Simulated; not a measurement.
# CSe+ (doublet): PBE, r2SCAN, PBE0, B3LYP, wB97M-V, B2PLYP, RPA-PBE over vertical gaps between states, cc-pVTZ

Aim: run CSe+ (doublet) with these functionals over vertical gaps between states, and hold them against the top wave-function level at the same points.

Program: an electronic-structure code, Gaussian basis. Level of theory: cc-pVTZ, all electrons in the functionals, frozen cores in the correlation of double hybrids and RPA. These are calculated values, not measurements.

Plan: PBE, r2SCAN, PBE0, B3LYP, wB97M-V, B2PLYP, RPA-PBE, at charge 1, doublet; charge 1, quartet.

6 further runs of the same task are left out: 1 that didn't finish, 5 set aside as unsound or not needed.

### 1 The geometry

The geometry is a PBE0/def2-TZVP stationary point (not a proven minimum). No spin-orbit coupling is included. The filled d shell of Se may be among the frozen orbitals whatever the setting's name suggests; the logs give the count.

2 atoms, charge 1, spin multiplicity 2.

Atoms are counted from 1 here; the program's logs count them from 0.

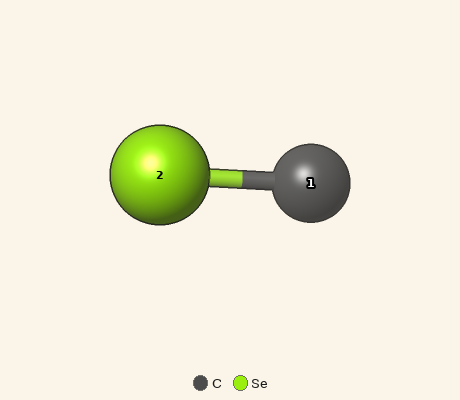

The geometry (carbon dark grey, selenium green); atoms are numbered from 1 in the order of the file.

No dispersion term is added; wB97M-V holds VV10 nonlocal correlation. B3LYP takes the VWN-RPA correlation.

The geometry shown and the zero of energy belong to the point charge 1, doublet. The yardstick, UCCSD(T), and other wave-function levels (R restricted, U unrestricted, valence and pair active spaces) come from earlier runs.

### 2 PBE, charge 1, doublet

The input, in.yaml:

```yaml
crystal:
  periodic: [false, false, false]
  atoms:
    - {symbol: C, position_ang: [0.000000, 0.000000, 0.000000]}
    - {symbol: Se, position_ang: [0.000000, 0.000000, 1.624400]}
basis:
  gaussian: {orbitals: cc-pVTZ}
total_charge: 1
magnetization: {spin_polarized: true, initial_magnetization: 1}
hamiltonian: {xc: {name: PBE}}
output: {orbitals: {seedname: orbitals}}
```

On the command line:

```console
> dft run in.yaml --threads 1 --pin off --events-out ev --progress --plain --max-ram 2393MiB
```

What it wrote:

```text
Functional definition: PBE
  name "PBE"
  cite "Perdew, Burke & Ernzerhof, Phys. Rev. Lett. 77, 3865 (1996) doi:10.1103/PhysRevLett.77.3865"
  parent pbe
  parameter kappa = 0.804
  parameter beta = 0.06672455060314922
  exchange = pbe_x(kappa = kappa, mu = beta*pi^2/3)
  correlation = pbe_c(beta = beta)
544 factors; their error is unknown
mean field evaluation 1: about -66349.2970 eV, gradient 5.4e1 eV
mean field evaluation 2: about -66296.0328 eV, gradient 9.1e1 eV
mean field evaluation 4: about -66363.2849 eV, gradient 7.5e0 eV
mean field evaluation 8: about -66363.4568 eV, gradient 1.1e-1 eV
mean field evaluation 16: about -66363.4570 eV, gradient 2.9e-5 eV
mean field -66363.45703616 eV, -2438.8120633120 hartree, gradient 2.9e-5 eV, S^2 0.785105; 3 other end points of the search recorded, 0 dependent functions left out
reference -66363.45706127 eV, -2438.8120642350 hartree; 20, 19 occupied and 53, 54 virtual orbitals, 544 factors
Total energy: -66363.45706127 eV, -2438.8120642350 hartree
```

Run time: 4.7 s. Hardware: 1 thread of Arm Neoverse N1, shared host.

From the report: ⟨S²⟩ of the determinant 0.785 (pure doublet: 0.75).

### 3 PBE, charge 1, quartet

Edit in.yaml of step 2 so:

```diff
@@ -8,3 +8,3 @@
 total_charge: 1
-magnetization: {spin_polarized: true, initial_magnetization: 1}
+magnetization: {spin_polarized: true, initial_magnetization: 3}
 hamiltonian: {xc: {name: PBE}}
```

Launched as before.

What it wrote:

```text
Functional definition: PBE
  name "PBE"
  cite "Perdew, Burke & Ernzerhof, Phys. Rev. Lett. 77, 3865 (1996) doi:10.1103/PhysRevLett.77.3865"
  parent pbe
  parameter kappa = 0.804
  parameter beta = 0.06672455060314922
  exchange = pbe_x(kappa = kappa, mu = beta*pi^2/3)
  correlation = pbe_c(beta = beta)
544 factors; their error is unknown
mean field evaluation 1: about -66350.4516 eV, gradient 4.1e1 eV
mean field evaluation 2: about -66327.8232 eV, gradient 6.6e1 eV
mean field evaluation 4: about -66359.0305 eV, gradient 7.0e0 eV
mean field evaluation 8: about -66359.2779 eV, gradient 4.1e0 eV
mean field evaluation 16: about -66360.0207 eV, gradient 1.7e-3 eV
mean field evaluation 32: about -66359.8459 eV, gradient 5.1e0 eV
mean field evaluation 64: about -66360.0067 eV, gradient 6.3e-2 eV
mean field -66360.00669773 eV, -2438.6852657136 hartree, gradient 2.3e-5 eV, S^2 3.767935; 8 other end points of the search recorded, 0 dependent functions left out
reference -66360.00672486 eV, -2438.6852667104 hartree; 21, 18 occupied and 52, 55 virtual orbitals, 544 factors
Total energy: -66360.00672486 eV, -2438.6852667104 hartree
```

Run time: 14 s. Hardware: 1 thread of Arm Neoverse N1, shared host.

From the report: ⟨S²⟩ of the determinant 3.768 (pure quartet: 3.75).

From charge 1, doublet: +79.6 kcal/mol.

### 4 r2SCAN, charge 1, doublet

The input, in.yaml:

```yaml
crystal:
  periodic: [false, false, false]
  atoms:
    - {symbol: C, position_ang: [0.000000, 0.000000, 0.000000]}
    - {symbol: Se, position_ang: [0.000000, 0.000000, 1.624400]}
basis:
  gaussian: {orbitals: cc-pVTZ}
total_charge: 1
magnetization: {spin_polarized: true, initial_magnetization: 1}
hamiltonian: {xc: {name: r2SCAN}}
```

Launched as before.

What it wrote:

```text
Functional definition: r2SCAN
  name "r2SCAN"
  cite "Furness, Kaplan, Ning, Perdew & Sun, J. Phys. Chem. Lett. 11, 8208 (2020) doi:10.1021/acs.jpclett.0c02405"
  cite "Furness, Kaplan, Ning, Perdew & Sun, J. Phys. Chem. Lett. 11, 9248 (2020) doi:10.1021/acs.jpclett.0c03077"
  parent r2scan
  parameter k0 = 0.174
  parameter k1 = 0.065
  parameter a1 = 4.9479
  exchange = r2scan_x(k0 = k0, k1 = k1, a1 = a1)
  correlation = r2scan_c
544 factors; their error is unknown
mean field evaluation 1: about -66363.5408 eV, gradient 4.5e1 eV
mean field evaluation 2: about -66325.3713 eV, gradient 7.8e1 eV
mean field evaluation 4: about -66373.4813 eV, gradient 5.2e0 eV
mean field evaluation 8: about -66373.5749 eV, gradient 1.4e-1 eV
mean field evaluation 16: about -66373.5613 eV, gradient 1.2e-4 eV
mean field -66373.56125906 eV, -2439.1833866546 hartree, gradient 2.1e-5 eV, S^2 0.858586; 2 other end points of the search recorded, 0 dependent functions left out
reference -66373.56126787 eV, -2439.1833869786 hartree; 20, 19 occupied and 53, 54 virtual orbitals, 544 factors
Total energy: -66373.56126787 eV, -2439.1833869786 hartree
```

It took 8.5 s on 1 thread of Arm Neoverse N1, shared host.

From the report: ⟨S²⟩ of the determinant 0.859 (pure doublet: 0.75).

### 5 r2SCAN, charge 1, quartet

Edit in.yaml of step 4 so:

```diff
@@ -8,3 +8,4 @@
 total_charge: 1
-magnetization: {spin_polarized: true, initial_magnetization: 1}
+magnetization: {spin_polarized: true, initial_magnetization: 3}
 hamiltonian: {xc: {name: r2SCAN}}
+output: {forces: true}
```

Launched as before.

What it wrote, cut to the lines that bear on the results:

```text
Functional definition: r2SCAN
  name "r2SCAN"
  cite "Furness, Kaplan, Ning, Perdew & Sun, J. Phys. Chem. Lett. 11, 8208 (2020) doi:10.1021/acs.jpclett.0c02405"
  cite "Furness, Kaplan, Ning, Perdew & Sun, J. Phys. Chem. Lett. 11, 9248 (2020) doi:10.1021/acs.jpclett.0c03077"
  parent r2scan
[...]
544 factors; their error is unknown
[...]
mean field -66370.40198034 eV, -2439.0672853031 hartree, gradient 2.9e-5 eV, S^2 3.787603; 4 other end points of the search recorded, 0 dependent functions left out
[...]
reference -66370.40198962 eV, -2439.0672856443 hartree; 21, 18 occupied and 52, 55 virtual orbitals, 544 factors
Total energy: -66370.40198962 eV, -2439.0672856443 hartree
Atom 0 at     0.000000     0.000000     0.000000 Å, force    -0.000000    -0.000000    -7.578506 eV/Å
Atom 1 at     0.000000     0.000000     1.624400 Å, force     0.000000     0.000000     7.578506 eV/Å
Dipole moment:    -0.000000     0.000000    -0.221334 e Å
```

It took 18 s on 1 thread of Arm Neoverse N1, shared host.

From the report: ⟨S²⟩ of the determinant 3.788 (pure quartet: 3.75).

From charge 1, doublet: +72.9 kcal/mol.

### 6 PBE0, charge 1, doublet

Edit in.yaml of step 5 so:

```diff
@@ -8,4 +8,4 @@
 total_charge: 1
-magnetization: {spin_polarized: true, initial_magnetization: 3}
-hamiltonian: {xc: {name: r2SCAN}}
-output: {forces: true}
+magnetization: {spin_polarized: true, initial_magnetization: 1}
+hamiltonian: {xc: {name: PBE0}}
+output: {orbitals: {seedname: orbitals}}
```

The command is unchanged.

What it wrote:

```text
Functional definition: PBE0
  name "PBE0"
  cite "Adamo & Barone, J. Chem. Phys. 110, 6158 (1999) doi:10.1063/1.478522"
  cite "Perdew, Burke & Ernzerhof, Phys. Rev. Lett. 77, 3865 (1996) doi:10.1103/PhysRevLett.77.3865"
  parent pbe
  parameter a = 0.25
  parameter kappa = 0.804
  parameter beta = 0.06672455060314922
  exchange = (1 - a)*pbe_x(kappa = kappa, mu = beta*pi^2/3) + a*exact_x
  correlation = pbe_c(beta = beta)
592 factors; their error is unknown
mean field evaluation 1: about -66358.2245 eV, gradient 3.6e1 eV
mean field evaluation 2: about -66336.1018 eV, gradient 6.3e1 eV
mean field evaluation 4: about -66364.8556 eV, gradient 3.5e0 eV
mean field evaluation 8: about -66364.9290 eV, gradient 2.3e-1 eV
mean field evaluation 16: about -66365.2860 eV, gradient 6.5e-5 eV
mean field -66365.28595999 eV, -2438.8792750230 hartree, gradient 1.1e-5 eV, S^2 0.846859; 2 other end points of the search recorded, 0 dependent functions left out
reference -66365.28597899 eV, -2438.8792757214 hartree; 20, 19 occupied and 53, 54 virtual orbitals, 592 factors
Total energy: -66365.28597899 eV, -2438.8792757214 hartree
```

Run time: 3.8 s. Hardware: 1 thread of Arm Neoverse N1, shared host.

From the report: ⟨S²⟩ of the determinant 0.847 (pure doublet: 0.75).

### 7 PBE0, charge 1, quartet

Edit in.yaml of step 6 so:

```diff
@@ -8,4 +8,4 @@
 total_charge: 1
-magnetization: {spin_polarized: true, initial_magnetization: 1}
+magnetization: {spin_polarized: true, initial_magnetization: 3}
 hamiltonian: {xc: {name: PBE0}}
-output: {orbitals: {seedname: orbitals}}
+output: {forces: true, orbitals: {seedname: orbitals}}
```

The command is unchanged.

What it wrote, cut to the lines that bear on the results:

```text
Functional definition: PBE0
  name "PBE0"
  cite "Adamo & Barone, J. Chem. Phys. 110, 6158 (1999) doi:10.1063/1.478522"
  cite "Perdew, Burke & Ernzerhof, Phys. Rev. Lett. 77, 3865 (1996) doi:10.1103/PhysRevLett.77.3865"
  parent pbe
[...]
592 factors; their error is unknown
[...]
mean field -66362.15953444 eV, -2438.7643810032 hartree, gradient 1.8e-5 eV, S^2 3.783123; 3 other end points of the search recorded, 0 dependent functions left out
[...]
reference -66362.15955464 eV, -2438.7643817457 hartree; 21, 18 occupied and 52, 55 virtual orbitals, 592 factors
Total energy: -66362.15955464 eV, -2438.7643817457 hartree
Atom 0 at     0.000000     0.000000     0.000000 Å, force     0.000000     0.000000    -7.416671 eV/Å
Atom 1 at     0.000000     0.000000     1.624400 Å, force    -0.000000    -0.000000     7.416671 eV/Å
Dipole moment:    -0.000000     0.000000    -0.202203 e Å
```

It took 10 s on 1 thread of Arm Neoverse N1, shared host.

From the report: ⟨S²⟩ of the determinant 3.783 (pure quartet: 3.75).

From charge 1, doublet: +72.1 kcal/mol.

### 8 B3LYP, charge 1, doublet

The input, in.yaml:

```yaml
crystal:
  periodic: [false, false, false]
  atoms:
    - {symbol: C, position_ang: [0.000000, 0.000000, 0.000000]}
    - {symbol: Se, position_ang: [0.000000, 0.000000, 1.624400]}
basis:
  gaussian: {orbitals: cc-pVTZ}
total_charge: 1
magnetization: {spin_polarized: true, initial_magnetization: 1}
hamiltonian: {xc: {name: B3LYP}}
```

Launched as before.

What it wrote, cut to the lines that bear on the results:

```text
Functional definition: B3LYP
  name "B3LYP"
  cite "Stephens, Devlin, Chabalowski & Frisch, J. Phys. Chem. 98, 11623 (1994) doi:10.1021/j100096a001"
  cite "Becke, Phys. Rev. A 38, 3098 (1988) doi:10.1103/PhysRevA.38.3098"
  cite "Lee, Yang & Parr, Phys. Rev. B 37, 785 (1988) doi:10.1103/PhysRevB.37.785"
  cite "Vosko, Wilk & Nusair, Can. J. Phys. 58, 1200 (1980) doi:10.1139/p80-159"
[...]
575 factors; their error is unknown
[...]
mean field -66375.32555875 eV, -2439.2482234724 hartree, gradient 6.8e-5 eV, S^2 0.800206; 1 other end points of the search recorded, 0 dependent functions left out
reference -66375.32572577 eV, -2439.2482296105 hartree; 20, 19 occupied and 53, 54 virtual orbitals, 575 factors
Total energy: -66375.32572577 eV, -2439.2482296105 hartree
```

Wall time 3.6 s (1 thread of Arm Neoverse N1, shared host).

From the report: ⟨S²⟩ of the determinant 0.800 (pure doublet: 0.75).

### 9 B3LYP, charge 1, quartet

Edit in.yaml of step 8 so:

```diff
@@ -8,3 +8,3 @@
 total_charge: 1
-magnetization: {spin_polarized: true, initial_magnetization: 1}
+magnetization: {spin_polarized: true, initial_magnetization: 3}
 hamiltonian: {xc: {name: B3LYP}}
```

The command is unchanged.

What it wrote, cut to the lines that bear on the results:

```text
Functional definition: B3LYP
  name "B3LYP"
  cite "Stephens, Devlin, Chabalowski & Frisch, J. Phys. Chem. 98, 11623 (1994) doi:10.1021/j100096a001"
  cite "Becke, Phys. Rev. A 38, 3098 (1988) doi:10.1103/PhysRevA.38.3098"
  cite "Lee, Yang & Parr, Phys. Rev. B 37, 785 (1988) doi:10.1103/PhysRevB.37.785"
  cite "Vosko, Wilk & Nusair, Can. J. Phys. 58, 1200 (1980) doi:10.1139/p80-159"
[...]
575 factors; their error is unknown
[...]
mean field -66372.01355876 eV, -2439.1265097177 hartree, gradient 1.3e-5 eV, S^2 3.768643; 5 other end points of the search recorded, 0 dependent functions left out
reference -66372.01372841 eV, -2439.1265159525 hartree; 21, 18 occupied and 52, 55 virtual orbitals, 575 factors
Total energy: -66372.01372841 eV, -2439.1265159525 hartree
```

It took 12 s on 1 thread of Arm Neoverse N1, shared host.

From the report: ⟨S²⟩ of the determinant 3.769 (pure quartet: 3.75).

From charge 1, doublet: +76.4 kcal/mol.

[end of part 1 of 2]
